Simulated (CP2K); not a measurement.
# AM1 run of C3H4O (cyclopropanone)

What is the energy change on altering one bond length of C3H4O (cyclopropanone) at AM1? 

The results are computed with CP2K 2026.2.

4 further runs of the same task are left out: 4 that didn't finish.

**What was measured.**

NIST CCCBDB quotes, for the gas: dipole moment 2.67 D.

How close the calculation comes is told below.

## (1) The molecule

C3H4O: 8 atoms, total charge 0, spin state singlet. SMILES: `O=C1CC1`. The coordinates come from a PBE0-D4/def2-TZVP relaxation.

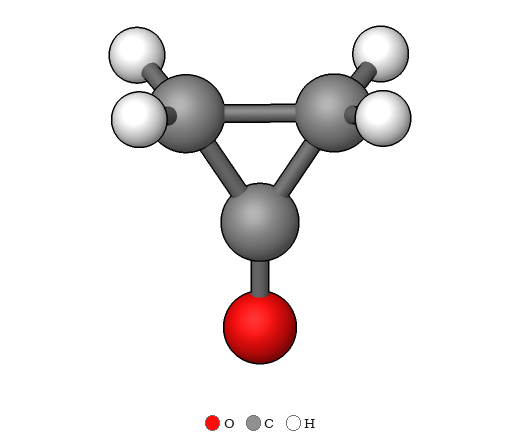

The structure, seen from a chosen angle (oxygen red, carbon grey, hydrogen white).

## (2) The energy at AM1

Input file molecule.xyz:

```xyz
8

O     -1.866360     0.508710     0.864370
C     -0.817550     0.222830     0.378650
C      0.531030     0.648400     0.010540
C      0.011210    -0.796200    -0.261680
H      0.656030     1.307070    -0.842670
H      1.269970     0.777560     0.794590
H     -0.199200    -1.069440    -1.290510
H      0.414850    -1.598930     0.346710
```

Input file qs.inp:

```
&FORCE_EVAL
  METHOD Quickstep
  &DFT
    &QS
      METHOD AM1
      EPS_DEFAULT 1.0E-10
      &SE
        &COULOMB
          CUTOFF [angstrom] 50
          RC_RANGE [angstrom] 0
        &END COULOMB
        &EXCHANGE
          CUTOFF [angstrom] 50
          RC_RANGE [angstrom] 0
        &END EXCHANGE
      &END SE
    &END QS
    ! no periodic images
    &POISSON
      PERIODIC NONE
      POISSON_SOLVER ANALYTIC
    &END POISSON
    &SCF
      SCF_GUESS ATOMIC
      EPS_SCF 1.0E-07
      MAX_SCF 100
      &DIAGONALIZATION
        ALGORITHM STANDARD
      &END DIAGONALIZATION
      &MIXING
        METHOD DIRECT_P_MIXING
        ALPHA 0.4
      &END MIXING
    &END SCF
    &PRINT
      &MOMENTS
        PERIODIC F
        REFERENCE COM
        MAX_MOMENT 1
      &END MOMENTS
      &MO ON
        ENERGIES T
        OCCUPATION_NUMBERS T
        NDIGITS 6
        &EACH
          QS_SCF 0
        &END EACH
        ADD_LAST NUMERIC
      &END MO
      &HIRSHFELD OFF
      &END HIRSHFELD
    &END PRINT
  &END DFT
  ! atoms, cell and kinds
  &SUBSYS
    ! vacuum box
    &CELL
      ABC 11.1 10.9 10.2
      PERIODIC NONE
    &END CELL
    &TOPOLOGY
      COORD_FILE_NAME molecule.xyz
      COORD_FILE_FORMAT XYZ
      &CENTER_COORDINATES
      &END CENTER_COORDINATES
    &END TOPOLOGY
  &END SUBSYS
&END FORCE_EVAL

&GLOBAL
  PROJECT_NAME qs
  RUN_TYPE ENERGY
  PRINT_LEVEL MEDIUM
&END GLOBAL
```

The run is started by

```bash
$ OMP_NUM_THREADS=1 cp2k.psmp -i qs.inp > qs.out 2>&1
```

The log of the run, cut to the lines that bear on the results:

```text
CP2K| version string:                                       CP2K version 2026.2
[...]
 GLOBAL| Method name                                                        CP2K
[...]
 GLOBAL| Run type                                                         ENERGY
[...]
                             - Atoms:                                          8
[...]
                             - Spherical basis functions:                     20
[...]
 Number of electrons:                                                         22
[...]
     1 P_Mix/Diag. 0.40E+00    0.0     0.75242721       -21.4586543471 -2.15E+01
[...]
    17 DIIS/Diag.  0.76E-07    0.0     0.00000007       -27.8475070859 -1.74E-12
  *** SCF run converged in    17 steps ***
  Core-core repulsion energy [eV]:                           1345.04569220751659
  Core Hamiltonian energy [eV]:                             -1205.36696680266891
  Two-electron integral energy [eV]:                        -1794.89586033484920
  Electronic energy [eV]:                                   -2102.81489697009329
  Total energy [eV]:                                         -757.76920476257692
  Atomic reference energy [eV]:                               757.98423155906994
  Heat of formation [kcal/mol]:                                 4.95863611853795
[...]
 SE_DIPOLE| Moment [Debye]         -1.96254583       0.53493671       0.90889476
 SE_DIPOLE| Derivative [a.u.]       0.00000000       0.00000000       0.00000000
 ENERGY| Total FORCE_EVAL ( QS ) energy [hartree]            -27.847507085899288
[...]
```

Run time: 0.2 s. Hardware: 1 thread of Arm Neoverse V2, shared host.

## (3) The distorted shape

Changes to molecule.xyz since step 2:

```diff
@@ -2,3 +2,3 @@
 
-O     -1.866360     0.508710     0.864370
+O     -3.124900     0.851757     1.447219
 C     -0.817550     0.222830     0.378650
```

Input file run.inp:

```
&GLOBAL
   PROJECT_NAME run
   RUN_TYPE ENERGY
   PRINT_LEVEL MEDIUM
&END GLOBAL

&FORCE_EVAL
   METHOD QUICKSTEP
   &DFT
      CHARGE 0
      MULTIPLICITY 1
      &QS
         METHOD AM1
         EPS_DEFAULT 1.0E-10
         &SE
            &COULOMB
               CUTOFF [angstrom] 50
               RC_RANGE [angstrom] 0
            &END COULOMB
            &EXCHANGE
               CUTOFF [angstrom] 50
               RC_RANGE [angstrom] 0
            &END EXCHANGE
         &END SE
      &END QS
      &POISSON
         PERIODIC NONE
         POISSON_SOLVER ANALYTIC
      &END POISSON
      ! SCF settings
      &SCF
         SCF_GUESS ATOMIC
         EPS_SCF 1.0E-07
         MAX_SCF 40
         &OT ON
            MINIMIZER CG
            PRECONDITIONER FULL_SINGLE_INVERSE
         &END OT
         &OUTER_SCF
            EPS_SCF 1.0E-07
            MAX_SCF 10
         &END OUTER_SCF
      &END SCF
      ! extra output
      &PRINT
         &MOMENTS
            PERIODIC F
            REFERENCE COM
            MAX_MOMENT 1
         &END MOMENTS
         &MO_CUBES
            NLUMO 3
            NHOMO -1
            WRITE_CUBE F
         &END MO_CUBES
         &HIRSHFELD OFF
         &END HIRSHFELD
      &END PRINT
   &END DFT
   &SUBSYS
      ! box in angstrom
      &CELL
         ABC [angstrom] 12.4 10.9 10.7
         PERIODIC NONE
      &END CELL
      &TOPOLOGY
         COORD_FILE_NAME molecule.xyz
         COORD_FILE_FORMAT XYZ
         &CENTER_COORDINATES
         &END CENTER_COORDINATES
      &END TOPOLOGY
   &END SUBSYS
&END FORCE_EVAL
```

The run is started by

```bash
$ OMP_NUM_THREADS=1 cp2k.psmp -i run.inp -o run.out
```

The log of the run, cut to the lines that bear on the results:

```text
CP2K| version string:                                       CP2K version 2026.2
[...]
 GLOBAL| Method name                                                        CP2K
[...]
 GLOBAL| Run type                                                         ENERGY
[...]
                             - Atoms:                                          8
[...]
                             - Spherical basis functions:                     20
[...]
 Number of electrons:                                                         22
[...]
     1 OT CG       0.80E-01    0.0     0.41845189       -22.6508051163 -2.27E+01
[...]
    29 OT CG       0.27E+00    0.0     0.00000006       -27.4876744943 -4.83E-13
  *** SCF run converged in    29 steps ***
  Core-core repulsion energy [eV]:                           1125.94635128367622
  Core Hamiltonian energy [eV]:                             -1181.07982953061082
  Two-electron integral energy [eV]:                        -1385.68836748176750
  Electronic energy [eV]:                                   -1873.92401327149446
  Total energy [eV]:                                         -747.97766198781835
  Atomic reference energy [eV]:                               757.98423155906994
  Heat of formation [kcal/mol]:                               230.75699451390622
[...]
 SE_DIPOLE| Moment [Debye]         -2.57689537       0.70236567       1.19342947
 SE_DIPOLE| Derivative [a.u.]       0.00000000       0.00000000       0.00000000
 *** WARNING in qs_scf_post_se.F:140 :: Printing of MO cube files not ***
 *** implemented for Semi-Empirical method.                           ***
 ENERGY| Total FORCE_EVAL ( QS ) energy [hartree]            -27.487674494276078
[...]
```

Wall time 0.74 s (1 thread of Arm Neoverse V2, shared host).

## (4) Summary of results

Level: AM1.

```
                                                         quantity           value
                                        first shape: total energy    -27.84751 Eh
                                       first shape: dipole moment          2.23 D
                                         first shape: HOMO energy       -10.25 eV
                                   first shape: heat of formation    5.0 kcal/mol
                                    distorted shape: total energy    -27.48767 Eh
                                   distorted shape: dipole moment          2.93 D
                               distorted shape: heat of formation  230.8 kcal/mol
energy change with the O1–C2 bond stretched from 1.191 to 2.619 Å        9.792 eV
```

**Reading.** One bond (distorted shape) is far stretched, which a spin-restricted single reference describes badly. With the O1–C2 bond stretched from 1.191 to 2.619 Å the energy rises by 9.79 eV (945 kJ/mol). The first shape isn't relaxed at this level, so the change isn't measured from a minimum. A restricted reference can't describe the breaking bond well at this length. Experiment gives 2.67 D for the dipole moment (NIST CCCBDB), so the computed value is 0.44 D (17 %) too low.
